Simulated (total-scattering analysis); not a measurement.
# Heating corundum-type Al₂O₃: what happens to the pair distribution function

720 atoms of corundum-type Al₂O₃ were heated step by step at zero pressure. The method: classical molecular dynamics, Morse and Coulomb pair potential with partial charges (Pedone, Malavasi, Menziani, Cormack and Segre, J. Phys. Chem. B 110, 11780 (2006)). On the left stands the X-ray G(r) at three temperatures, each an average over 5.2 ps, on the right the mean square displacement along one direction. The run at 3090 K is left out, neither a sound crystal nor a full liquid.

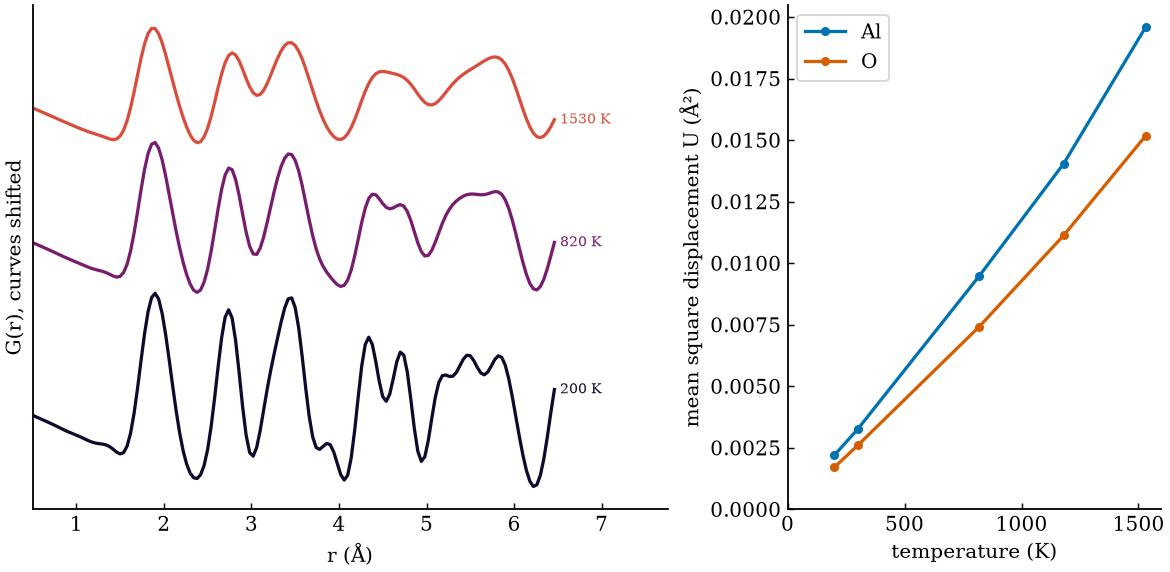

The peaks of G(r) are the distances between atoms; small ripples between them can come from the limited range of Q. Heating makes them wider and lower, since every atom swings further: U of O grows from 0.0017 Å² at 200 K to 0.015 Å² at 1530 K. Over that range T rises 7.7-fold and U 8.9-fold, more than in proportion, since the vibrations aren't quite harmonic. The motion is classical, so U goes to zero with the temperature; real atoms keep their zero-point motion. None of the runs shown melted in its few picoseconds. A small perfect crystal without a surface can be heated well beyond its melting point before it melts.

Unless a measurement is named, the values are calculated.

Run time: 3.8 min on 1 thread of Intel Xeon Platinum 8488C (Sapphire Rapids), shared host (LAMMPS, dynamics of 58339 steps in all, Al2O3, 720 atoms).
